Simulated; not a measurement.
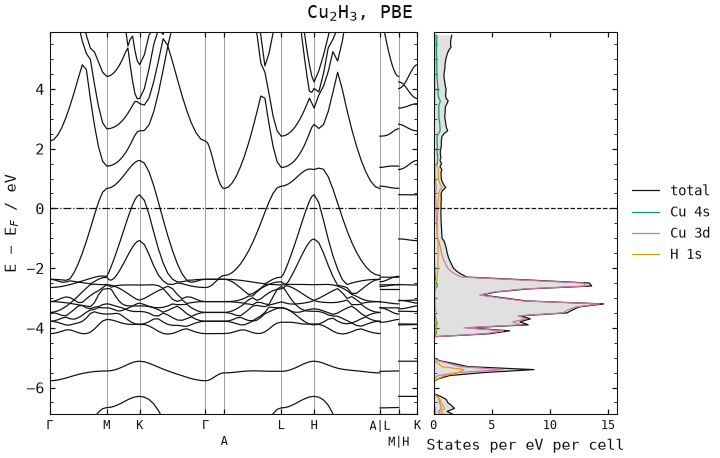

Band structure and density of states. Energies are counted from the Fermi level. The partial curves are projected on Löwdin-orthogonalised atomic shells; they sum to less than the total at higher energies, where shells without a projector contribute.

### Which Bravais lattice do the labels of the path belong to?

A hexagonal (primitive) lattice: the path Γ–M–K–Γ–A–L–H–A|L–M|H–K runs through the special points of its Brillouin zone.

The material is Cu2H3, space group P-6m2, 5 atoms in the cell; a = 2.68 Å, b = 2.68 Å, c = 7.07 Å, α = 90.00°, β = 90.00°, γ = 120.00°.

Computed with an electronic-structure code: DFT PBE, scalar-relativistic, plane waves, PAW, no spin polarisation, 18×18×6 k mesh, 420 eV cutoff, Gaussian smearing of 0.1 eV.

### Is there a gap at the Fermi level?

A metal: 2 bands cross the Fermi level along this path.

The structure is an invented one, so it need not be a known or stable phase.

Run time: the PBE single point behind this (5 atoms in its input) took 83 s on one thread of Arm Neoverse V2, with a peak memory of 0.47 GiB. The host was shared, and the program was a development build.
